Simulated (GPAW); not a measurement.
# O K-edge XANES of ZrO2 (Cubic zirconia, Fm-3m), part 3 of 4

Aim: the dependence of the O K near-edge features of ZrO2 (Cubic zirconia, Fm-3m) on volume.

GPAW 26.7.0; X-ray absorption from dipole matrix elements to empty bands, plane-wave PAW PBE.

So far. Step 4 (Spectrum with FCH, O atom 2): The hole costs E(hole) − E(ground) = 527.86 eV, and the lowest empty level of the hole cell on the spectrum's mesh lies at 11.70 eV, which puts the zero at 539.56 eV. One term is added: -8.91 eV, since the hole is spin-paired here and a spin-polarised one costs that much less in the free atom (computed apart). The photon energy is then 530.65 eV. The functional and the charged cell's background leave an error of a few eV in such absolute values.

The database entry behind the starting cell differs from later determinations by our own check (about 0.5 % short), so it need not match the best structure at ambient conditions.

**7. Reference energy of the supercell**

Level of this step: plane-wave PAW DFT, PBE, self-consistent field (GPAW).

The cell changes for the next run, so it gets a reference energy of its own.

The cell differs from the one that the last finished run ended in (a 6.083 → 6.147 Å, b 6.083 → 6.147 Å, c 6.083 → 6.147 Å).

scf.py reads:

```python
import numpy as np
from ase import Atoms
from ase.parallel import parprint, paropen
from gpaw import GPAW, PW, FermiDirac, Mixer, MixerDif, setup_paths
from gpaw.test import gen
setup_paths.insert(0, '.')
gen('O', name='nch1s', xcname='PBE', corehole=(1, 0, 0), write_xml=True)
from gpaw.mpi import world
world.barrier()

atoms = Atoms('Zr6O12',
    cell=[[2.50939219, 5.01878438, 2.50939219],
     [5.01878438, -2.50939219, -2.50939219],
     [-2.50939219, 5.01878438, -2.50939219]],
    scaled_positions=[[0, 0, 0],
     [0.5, 0.33333333, 0.16666667],
     [0, 0.66666667, 0.33333333],
     [0, 0.33333333, 0.66666667],
     [0.5, 0.66666667, 0.83333333],
     [0.5, 0, 0.5],
     [0.125, 0, 0.625],
     [0.625, 0.33333333, 0.79166667],
     [0.125, 0.66666667, 0.95833333],
     [0.125, 0.33333333, 0.29166667],
     [0.625, 0.66666667, 0.45833333],
     [0.625, 0, 0.125],
     [0.375, 0, 0.875],
     [0.875, 0.33333333, 0.04166667],
     [0.375, 0.66666667, 0.20833333],
     [0.375, 0.33333333, 0.54166667],
     [0.875, 0.66666667, 0.70833333],
     [0.875, 0, 0.375]],
    pbc=True)
atoms.calc = calc = GPAW(legacy_gpaw=True, mode=PW(500, force_complex_dtype=True), xc='PBE', setups={6: 'nch1s'},
    kpts={'size': (3, 4, 4), 'gamma': True}, occupations=FermiDirac(0.02),
    charge=0, mixer=Mixer(0.1, 5, 50), maxiter=150,
    convergence={'density': 0.0001, 'eigenstates': 1e-6}, txt='scf.txt')
energy = atoms.get_potential_energy() + calc.get_reference_energy()
ef = calc.get_fermi_level()
out = dict(energy=energy, fermi=ef, forces=atoms.get_forces().tolist())
parprint(f'all-electron energy {energy:.4f} eV, Fermi level {ef:.4f} eV')
ev = np.array([[calc.get_eigenvalues(k, s) for k in range(len(calc.get_ibz_k_points()))] for s in range(calc.get_number_of_spins())])
out['homo'], out['lumo'], out['counts'] = ev[ev < ef].max(), ev[ev > ef].min(), sorted(set((ev < ef).sum((0, 2)).tolist()))
out['filled'] = (ev[:, 0] < ef).sum(1).tolist()
import json
with paropen('out.json', 'w') as f:
    json.dump(out, f)
```

Launch:

```bash
OMP_NUM_THREADS=1 mpirun -n 4 gpaw python scf.py
```

Numbers of over 12 decimals in the logs are rounded to 6 here.

The program printed:

```text
Input parameters:
  convergence: {density: 0.0001,
                eigenstates: 1e-06}
  kpts: {gamma: True,
         size: (3, 4, 4)}
  maxiter: 150
  mixer: {backend: pulay,
          beta: 0.1,
          method: separate,
          nmaxold: 5,
          weight: 50}
  mode: {ecut: 500.0,
         force_complex_dtype: True,
         name: pw}
  occupations: {fixmagmom: False,
                name: fermi-dirac,
[...]
2s(2) :    -0.880545     1.081993
*s    :     0.119455
2p(4) :    -0.331818     0.878848
*p    :     0.668182
*d    :     0.000000
--------------------------------

Diagonalizing with gridspacing h=0.050

state   all-electron     PAW
-------------------------------
2s:      -0.880545    -0.881653
2p:      -0.331818    -0.335594
*d:                    0.049820
*f:                    0.077145
-------------------------------
all-electron energy -612014.1479 eV, Fermi level 9.5275 eV
[key lines of the parts left out:]
Converged after 15 iterations.
Dipole moment: (-0.000000, 0.000001, -0.000000) |e|*Ang
Free energy:   -162.492797
Fermi level: 9.52750
```

It took 50 s on 4 MPI ranks of Intel Xeon Platinum 8559C (Emerald Rapids), shared host; peak memory 0.36 GiB.

Reference energy: -612014.148 eV with the cores included.

**8. Spectrum with FCH, O atom 2**

Shorter bonds are expected to push antibonding states and scattering resonances up, and longer ones down; the cell is scaled to test that.

Changed against the first core-hole run: volume scale from 1 to 0.97.

xas.py reads:

```python
import numpy as np
from ase import Atoms
from ase.parallel import parprint, paropen
from gpaw import GPAW, PW, FermiDirac, Mixer, MixerDif, setup_paths
from gpaw.test import gen
setup_paths.insert(0, '.')
gen('O', name='fch1s', xcname='PBE', corehole=(1, 0, 1), write_xml=True)
from gpaw.mpi import world
world.barrier()

atoms = Atoms('Zr6O12',
    cell=[[2.50939219, 5.01878438, 2.50939219],
     [5.01878438, -2.50939219, -2.50939219],
     [-2.50939219, 5.01878438, -2.50939219]],
    scaled_positions=[[0, 0, 0],
     [0.5, 0.33333333, 0.16666667],
     [0, 0.66666667, 0.33333333],
     [0, 0.33333333, 0.66666667],
     [0.5, 0.66666667, 0.83333333],
     [0.5, 0, 0.5],
     [0.125, 0, 0.625],
     [0.625, 0.33333333, 0.79166667],
     [0.125, 0.66666667, 0.95833333],
     [0.125, 0.33333333, 0.29166667],
     [0.625, 0.66666667, 0.45833333],
     [0.625, 0, 0.125],
     [0.375, 0, 0.875],
     [0.875, 0.33333333, 0.04166667],
     [0.375, 0.66666667, 0.20833333],
     [0.375, 0.33333333, 0.54166667],
     [0.875, 0.66666667, 0.70833333],
     [0.875, 0, 0.375]],
    pbc=True)
atoms.calc = calc = GPAW(legacy_gpaw=True, mode=PW(500, force_complex_dtype=True), xc='PBE', setups={6: 'fch1s'},
    kpts={'size': (3, 4, 4), 'gamma': True}, occupations=FermiDirac(0.02),
    charge=0, mixer=Mixer(0.1, 5, 50), maxiter=150,
    convergence={'density': 0.0001, 'eigenstates': 1e-6}, txt='scf.txt')
energy = atoms.get_potential_energy() + calc.get_reference_energy()
ef = calc.get_fermi_level()
out = dict(energy=energy, fermi=ef, forces=atoms.get_forces().tolist())
parprint(f'all-electron energy {energy:.4f} eV, Fermi level {ef:.4f} eV')
ev = np.array([[calc.get_eigenvalues(k, s) for k in range(len(calc.get_ibz_k_points()))] for s in range(calc.get_number_of_spins())])
out['homo'], out['lumo'], out['counts'] = ev[ev < ef].max(), ev[ev > ef].min(), sorted(set((ev < ef).sum((0, 2)).tolist()))
out['filled'] = (ev[:, 0] < ef).sum(1).tolist()

from ase.units import Ha
from gpaw.xas import dipole_matrix_elements
nb = int(calc.get_number_of_electrons() / 2) + 146
top, nb = nb, nb + 8 + nb // 12
nscf = calc.fixed_density(kpts={'size': (4, 5, 5), 'gamma': True}, nbands=nb,
    convergence={'bands': top, 'eigenstates': 5e-3}, maxiter=60, txt='nscf.txt')
cell = atoms.cell.array
ops = [cell.T @ U.T @ np.linalg.inv(cell.T) for U in nscf.wfs.kd.symmetry.op_scc]
filled = [72]  # bands filled in the ground state, by spin
E = np.arange(-6, 34, 0.1)
fwhm = np.interp(E, [4, 25], [0.9, 3.5])
Y, X, zero, highest = 0, 0, 1e9, 1e9
for spin in range(nscf.get_number_of_spins()):
    wfs = nscf.wfs
    mine = wfs.bd.get_slice()  # this rank's bands
    A = dipole_matrix_elements(wfs.setups[6])
    eps = np.zeros((wfs.kd.nibzkpts, nb))
    d = np.zeros((3, A.shape[1], wfs.kd.nibzkpts, nb), complex)
    for kpt in wfs.kpt_u:
        if kpt.s == spin and 6 in kpt.P_ani:
            eps[kpt.k, mine] = kpt.eps_n * Ha
            d[:, :, kpt.k, mine] = (kpt.weight * wfs.nspins / 2) ** 0.5 * np.inner(A, kpt.P_ani[6])
    world.sum(eps)
    world.sum(d)
    T = np.einsum('amkn,bmkn->abkn', d, d.conj()).real
    T = sum(np.einsum('ai,ijkn,bj->abkn', R, T, R) for R in ops) / len(ops)
    empty = np.ones_like(eps, bool) & (np.arange(nb) >= filled[spin])
    zero, highest = min(zero, eps[empty].min()), min(highest, eps[:, top - 1].min())
    lines = [(eps, T, empty)] if spin == 0 else lines + [(eps, T, empty)]
for eps, T, empty in lines:
    f = np.einsum('aakn->akn', T).reshape(3, -1)
    x = eps.ravel() - zero
    w = np.interp(x, E, fwhm) / 2.35482
    g = np.exp(-0.5 * ((E[:, None] - x) / w) ** 2) / (w * (2 * np.pi) ** 0.5)
    Y = Y + (f * empty.ravel()) @ g.T
    X = X + (f * ~empty.ravel()) @ g.T
out.update(E=E.round(2).tolist(), xas=Y.tolist(), xes=X.tolist(), zero=zero, valid=highest - zero, nk=len(eps), nb=nb)
for i in range(0, len(E), 10):
    parprint(f'{E[i]:7.2f}', *(f'{v:10.3e}' for v in Y[:, i]))
import json
with paropen('out.json', 'w') as f:
    json.dump(out, f)
```

Launch:

```bash
OMP_NUM_THREADS=1 mpirun -n 4 gpaw python xas.py
```

The program printed:

```text
Input parameters:
  convergence: {density: 0.0001,
                eigenstates: 1e-06}
  kpts: {gamma: True,
         size: (3, 4, 4)}
  maxiter: 150
  mixer: {backend: pulay,
          beta: 0.1,
          method: separate,
          nmaxold: 5,
          weight: 50}
  mode: {ecut: 500.0,
         force_complex_dtype: True,
         name: pw}
  occupations: {fixmagmom: False,
                name: fermi-dirac,
[...]
*p    :    -0.062351
*d    :     0.000000
--------------------------------

Diagonalizing with gridspacing h=0.050

state   all-electron     PAW
-------------------------------
2s:      -1.608483    -1.609927
2p:      -1.062351    -1.068630
*d:                   -0.061610
*f:                   -0.013338
-------------------------------
all-electron energy -611486.6728 eV, Fermi level 9.5276 eV
[...]
32.00  4.687e-05  4.682e-05  4.687e-05
  33.00  4.949e-05  4.944e-05  4.949e-05
[key lines of the parts left out:]
Converged after 18 iterations.
Dipole moment: (-0.129755, -0.069069, -0.129755) |e|*Ang
Free energy:   -189.816740
Fermi level: 9.52756
```

The job ended after 3.3 min (4 MPI ranks; peak memory 0.65 GiB).

```csv
E (eV),first run,this run
-2.0,0.00,0.00
-1.0,0.00,0.00
0.0,0.61,0.56
1.0,1.17,1.29
2.0,0.14,0.10
3.0,2.05,1.56
4.0,2.53,2.82
5.0,1.10,1.36
6.0,0.65,0.72
7.0,0.70,0.71
8.0,0.45,0.47
9.0,0.29,0.25
10.0,0.73,0.48
11.0,1.40,1.26
12.0,1.38,1.48
13.0,1.33,1.39
14.0,1.14,1.23
15.0,0.95,0.98
16.0,0.89,0.89
17.0,0.83,0.84
18.0,0.70,0.72
19.0,0.61,0.60
20.0,0.69,0.63
21.0,0.90,0.82
22.0,1.11,1.04
23.0,1.13,1.16
24.0,0.94,1.05
25.0,0.69,0.80
26.0,0.52,0.59
27.0,0.46,0.49
28.0,0.47,0.47
29.0,0.50,0.48
30.0,0.59,0.53
31.0,0.72,0.63
32.0,0.80,0.76
```

Against the first run the r.m.s. difference is 12 %. The highest intensity below 16 eV goes from 3.6 eV (2.97) to 3.8 eV (2.98).

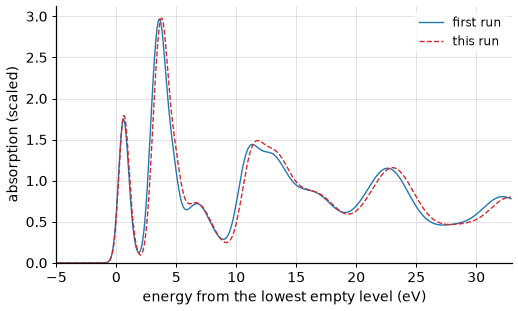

The effect of the change (volume scale from 1 to 0.97).

The photon energy of the zero moves by +0.09 eV.

**9. Supercell without a hole, the energy reference**

The cell changes for the next run, so it gets a reference energy of its own.

The cell differs from the one that the last finished run ended in (a 6.147 → 6.271 Å, b 6.147 → 6.271 Å, c 6.147 → 6.271 Å).

Edit scf.py of step 7 so:

```diff
@@ -11,5 +11,5 @@
 atoms = Atoms('Zr6O12',
-    cell=[[2.50939219, 5.01878438, 2.50939219],
-     [5.01878438, -2.50939219, -2.50939219],
-     [-2.50939219, 5.01878438, -2.50939219]],
+    cell=[[2.56010064, 5.12020128, 2.56010064],
+     [5.12020128, -2.56010064, -2.56010064],
+     [-2.56010064, 5.12020128, -2.56010064]],
     scaled_positions=[[0, 0, 0],
```

Launch:

```bash
OMP_NUM_THREADS=1 mpirun -n 4 gpaw python scf.py
```

The program printed:

```text
Input parameters:
  convergence: {density: 0.0001,
                eigenstates: 1e-06}
  kpts: {gamma: True,
         size: (3, 4, 4)}
  maxiter: 150
  mixer: {backend: pulay,
          beta: 0.1,
          method: separate,
          nmaxold: 5,
          weight: 50}
  mode: {ecut: 500.0,
         force_complex_dtype: True,
         name: pw}
  occupations: {fixmagmom: False,
                name: fermi-dirac,
[...]
2s(2) :    -0.880545     1.081993
*s    :     0.119455
2p(4) :    -0.331818     0.878848
*p    :     0.668182
*d    :     0.000000
--------------------------------

Diagonalizing with gridspacing h=0.050

state   all-electron     PAW
-------------------------------
2s:      -0.880545    -0.881653
2p:      -0.331818    -0.335594
*d:                    0.049820
*f:                    0.077145
-------------------------------
all-electron energy -612014.4964 eV, Fermi level 8.7501 eV
[key lines of the parts left out:]
Converged after 22 iterations.
Dipole moment: (0.000000, -0.000000, 0.000000) |e|*Ang
Free energy:   -162.841287
Fermi level: 8.75009
```

Wall time 89 s (4 MPI ranks); peak memory 0.38 GiB.

Reference energy: -612014.496 eV with the cores included.

**10. Spectrum with FCH, O atom 2**

Shorter bonds are expected to push antibonding states and scattering resonances up, and longer ones down; the cell is scaled to test that.

Changed against the first core-hole run: volume scale from 1 to 1.03.

Edit xas.py of step 8 so:

```diff
@@ -11,5 +11,5 @@
 atoms = Atoms('Zr6O12',
-    cell=[[2.50939219, 5.01878438, 2.50939219],
-     [5.01878438, -2.50939219, -2.50939219],
-     [-2.50939219, 5.01878438, -2.50939219]],
+    cell=[[2.56010064, 5.12020128, 2.56010064],
+     [5.12020128, -2.56010064, -2.56010064],
+     [-2.56010064, 5.12020128, -2.56010064]],
     scaled_positions=[[0, 0, 0],
@@ -47,3 +47,3 @@
 from gpaw.xas import dipole_matrix_elements
-nb = int(calc.get_number_of_electrons() / 2) + 146
+nb = int(calc.get_number_of_electrons() / 2) + 153
 top, nb = nb, nb + 8 + nb // 12
```

Launch:

```bash
OMP_NUM_THREADS=1 mpirun -n 4 gpaw python xas.py
```

The program printed:

```text
Input parameters:
  convergence: {density: 0.0001,
                eigenstates: 1e-06}
  kpts: {gamma: True,
         size: (3, 4, 4)}
  maxiter: 150
  mixer: {backend: pulay,
          beta: 0.1,
          method: separate,
          nmaxold: 5,
          weight: 50}
  mode: {ecut: 500.0,
         force_complex_dtype: True,
         name: pw}
  occupations: {fixmagmom: False,
                name: fermi-dirac,
[...]
*p    :    -0.062351
*d    :     0.000000
--------------------------------

Diagonalizing with gridspacing h=0.050

state   all-electron     PAW
-------------------------------
2s:      -1.608483    -1.609927
2p:      -1.062351    -1.068630
*d:                   -0.061610
*f:                   -0.013338
-------------------------------
all-electron energy -611486.2829 eV, Fermi level 8.7534 eV
[...]
32.00  4.963e-05  4.959e-05  4.963e-05
  33.00  4.488e-05  4.488e-05  4.488e-05
[key lines of the parts left out:]
Converged after 18 iterations.
Dipole moment: (-0.135763, -0.072269, -0.135763) |e|*Ang
Free energy:   -189.426782
Fermi level: 8.75341
```

The job ended after 4.1 min (4 MPI ranks; peak memory 0.71 GiB).

```csv
E (eV),first run,this run
-2.0,0.00,0.00
-1.0,0.00,0.00
0.0,0.61,0.66
1.0,1.17,1.06
2.0,0.14,0.26
3.0,2.05,2.46
4.0,2.53,2.20
5.0,1.10,0.85
6.0,0.65,0.62
7.0,0.70,0.70
8.0,0.45,0.44
9.0,0.29,0.37
10.0,0.73,0.99
11.0,1.40,1.40
12.0,1.38,1.29
13.0,1.33,1.27
14.0,1.14,1.08
15.0,0.95,0.92
16.0,0.89,0.88
17.0,0.83,0.82
18.0,0.70,0.68
19.0,0.61,0.63
20.0,0.69,0.76
21.0,0.90,0.98
22.0,1.11,1.14
23.0,1.13,1.07
24.0,0.94,0.83
25.0,0.69,0.59
26.0,0.52,0.47
27.0,0.46,0.45
28.0,0.47,0.48
29.0,0.50,0.55
30.0,0.59,0.67
31.0,0.72,0.79
32.0,0.80,0.80
```

Against the first run the r.m.s. difference is 12 %. The highest intensity below 16 eV goes from 3.6 eV (2.97) to 3.4 eV (2.96).

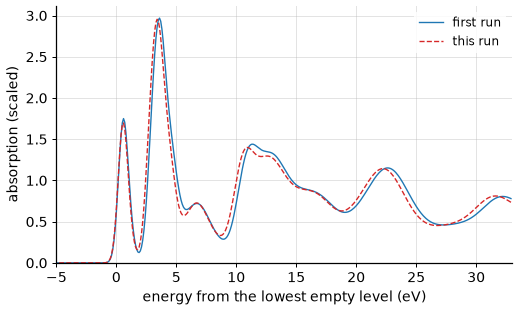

The effect of the change (volume scale from 1 to 1.03).

The photon energy of the zero moves by -0.09 eV.

**11. Reference energy of the supercell**

The cell changes for the next run, so it gets a reference energy of its own.

The cell differs from the one that the last finished run ended in (a 6.271 → 6.331 Å, b 6.271 → 6.331 Å, c 6.271 → 6.331 Å).

Edit scf.py of step 9 so:

```diff
@@ -11,5 +11,5 @@
 atoms = Atoms('Zr6O12',
-    cell=[[2.56010064, 5.12020128, 2.56010064],
-     [5.12020128, -2.56010064, -2.56010064],
-     [-2.56010064, 5.12020128, -2.56010064]],
+    cell=[[2.5847185, 5.16943701, 2.5847185],
+     [5.16943701, -2.5847185, -2.5847185],
+     [-2.5847185, 5.16943701, -2.5847185]],
     scaled_positions=[[0, 0, 0],
```

Launch:

```bash
OMP_NUM_THREADS=1 mpirun -n 4 gpaw python scf.py
```

The program printed:

```text
Input parameters:
  convergence: {density: 0.0001,
                eigenstates: 1e-06}
  kpts: {gamma: True,
         size: (3, 4, 4)}
  maxiter: 150
  mixer: {backend: pulay,
          beta: 0.1,
          method: separate,
          nmaxold: 5,
          weight: 50}
  mode: {ecut: 500.0,
         force_complex_dtype: True,
         name: pw}
  occupations: {fixmagmom: False,
                name: fermi-dirac,
[...]
2s(2) :    -0.880545     1.081993
*s    :     0.119455
2p(4) :    -0.331818     0.878848
*p    :     0.668182
*d    :     0.000000
--------------------------------

Diagonalizing with gridspacing h=0.050

state   all-electron     PAW
-------------------------------
2s:      -0.880545    -0.881653
2p:      -0.331818    -0.335594
*d:                    0.049820
*f:                    0.077145
-------------------------------
all-electron energy -612014.3012 eV, Fermi level 8.4871 eV
[key lines of the parts left out:]
Converged after 26 iterations.
Dipole moment: (-0.000000, 0.000000, -0.000000) |e|*Ang
Free energy:   -162.646109
Fermi level: 8.48714
```

The job ended after 2.3 min (4 MPI ranks; peak memory 0.41 GiB; 9.3 min of CPU time).

Reference energy: -612014.301 eV with the cores included.

(Continued in part 4 of 4.)

[Banner, clock and machine lines of the logs are left out without a mark of their own.]

[Logs are printed without paths, hosts, clocks, repeated set-up lines and the standing remarks that a program may print on its own settings, such as how far it seeks lower states.]

[Hosts, paths, dates, database ids (printed as entryN), source tags and the programs' standing remarks are cut or masked in the printed files.]

[Lists of maxima count a maximum above −3 eV only where it reaches 4 % of the highest in the window and stands out from its surroundings by 2 % of it (1.5 % where it reaches 55 %); shoulders and weaker maxima are passed over, and of the rest the first, up to two pre-edge ones and the few strongest are named.]
